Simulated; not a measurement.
# Spin Hall response of FeO

How well does FeO turn a charge current into a spin current?

Method: LDA, plane waves, spinors with spin–orbit coupling; Wannier interpolation on the program's states.

The database entry behind the starting cell differs from later determinations by our own check (inexact against later determinations), so it need not match the best structure at ambient conditions.

### 1. The structure

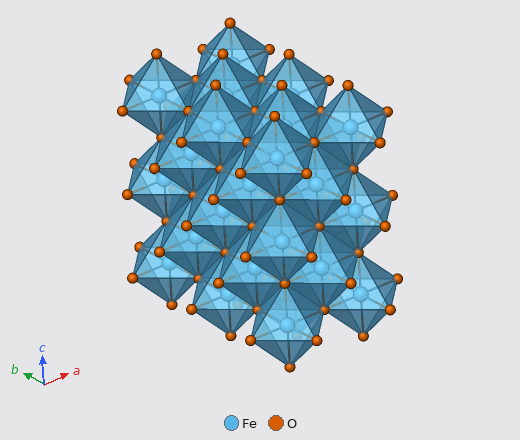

The cell as given, from a free direction (iron blue, oxygen orange). 1×2×2 cells are drawn. This picture shows the conventional cell, with its axes. Some periodic images of atoms are drawn too.

Structure file:

```cif
data_structure
_symmetry_space_group_name_H-M 'P 1'
_symmetry_Int_Tables_number 1
_cell_length_a 3.0482
_cell_length_b 3.0482
_cell_length_c 3.0482
_cell_angle_alpha 60.000
_cell_angle_beta 60.000
_cell_angle_gamma 60.000
_cell_volume 20.03
loop_
_atom_site_label
_atom_site_type_symbol
_atom_site_fract_x
_atom_site_fract_y
_atom_site_fract_z
_atom_site_occupancy
Fe1 Fe 0.00000 0.00000 0.00000 1
O2 O 0.50000 0.50000 0.50000 1
```

The cell is taken from the Crystallography Open Database. 

### 2. SCF on spinors

Anomalous and spin Hall currents need spin–orbit coupling here, so the states are spinors from the start. The run fixes the density and the energy scale for the windows of the Wannier step. With the coupling on, the direction of the moments lowers the symmetry and decides which components may be finite. A path through the zone is solved too, as a test for the model.

Starting order: parallel moments, majority spin along (0.00, 0.00, 1.00).

input.yaml

```yaml
crystal:
  lattice:
    - [0.0, 2.1554, 2.1554]
    - [2.1554, 0.0, 2.1554]
    - [2.1554, 2.1554, 0.0]
  atoms:
    - { symbol: Fe, position: [0.0, 0.0, 0.0], spin: 4.0, spin_axis: [0.0, 0.0, 1.0] }
    - { symbol: O, position: [0.5, 0.5, 0.5] }
kpoints:
  mp_grid: { grid: [8, 8, 8] }
  band_path:
    path:
      - [0.0, 0.0, 0.0]
      - [0.5, 0.0, 0.5]
      - [0.625, 0.25, 0.625]
      - [0.375, 0.375, 0.75]
      - [0.0, 0.0, 0.0]
      - [0.5, 0.5, 0.5]
    npoints: 15
scf:
  occupations: { method: fermi_dirac, width: 0.05 }
  n_extra_bands: 8
  max_iter: 120
hamiltonian:
  xc: lda
  pseudopotentials: { kind: nc_fr }
magnetization:
  noncollinear: true
  spin_orbit: true
basis:
  ecutwfc: 980.0
output:
  write_bands: true
  eigenvalues: true
checkpoint:
  write: ck
```

The run is started by

```bash
$ dft run input.yaml --threads 2 --pin off --max-ram 5120MiB --backend cpu --events-out ev --progress --plain --runs-dir out
```

Output:

```text
Error: no pseudopotential record for Fe at <dir> Nothing was run.
  By this build's list the table `kind: nc_fr`, `accuracy: standard` of `hamiltonian.pseudopotentials` has no Fe in this build's library.
Fix: name a record of your own for Fe alone.
  For LDA this build's library has no other record for Fe that a `kind: nc_fr` deck can take. What follows is what a deck of another `kind` or functional would find; either is another calculation.
  For LDA it has Fe in tables that a scalar-relativistic kind selects in `hamiltonian.pseudopotentials`:
    kind: nc       accuracy: standard or stringent
    kind: paw      source: jth
  For PBE (`xc_functional: pbe` under `hamiltonian.pseudopotentials`) it has Fe under
    kind: nc_fr    accuracy: standard or stringent
    kind: paw_fr   source: dft, or accuracy: standard (records made by j only under `magnetization.spin_orbit: true`) (the limits of `source: dft`: that key's Limitations)
  For PBEsol (`xc_functional: pbesol` under `hamiltonian.pseudopotentials`) it has Fe under
    kind: nc_fr    accuracy: standard or stringent
  To change Fe alone, name a record of the deck's `kind` under `hamiltonian.pseudopotentials.paw`, as `Fe: <path>` (`python -m dft.pseudopotential add <file.upf> <file.paw>` makes one from a UPF file).
  `python` is the interpreter of the environment that holds the engine's wheel, or a checkout's `.venv/bin/python`.
```

Elapsed: 0.04 s, on 2 threads of Arm Neoverse V2, shared host; peak memory 0.064 GiB.

The run ended with an error.

The program's message: “Error: no pseudopotential record for Fe at <dir> Nothing was run.”

### 3. Outcome

| Quantity | Value |
| --- | --- |
| Hall conductivities | none obtained |

The self-consistent run ended with an error, so no Wannier model was built.

[Logs and program files are shortened in this print: banners, set-up blocks, solver, clock and traceback lines can be left out without a mark of their own.]

[Logs are printed without paths, hosts, clocks, repeated set-up lines and the standing remarks that a program may print on its own settings, such as how far it seeks lower states.]

[Hosts, paths, dates, database ids (printed as entryN), source tags and the programs' standing remarks are cut or masked in the printed files.]

[Where a cell is said to come from a database of computed structures, the database is the Materials Project.]

[Lattice constants of own cells that a recipe calls measured were typed without a cited source.]
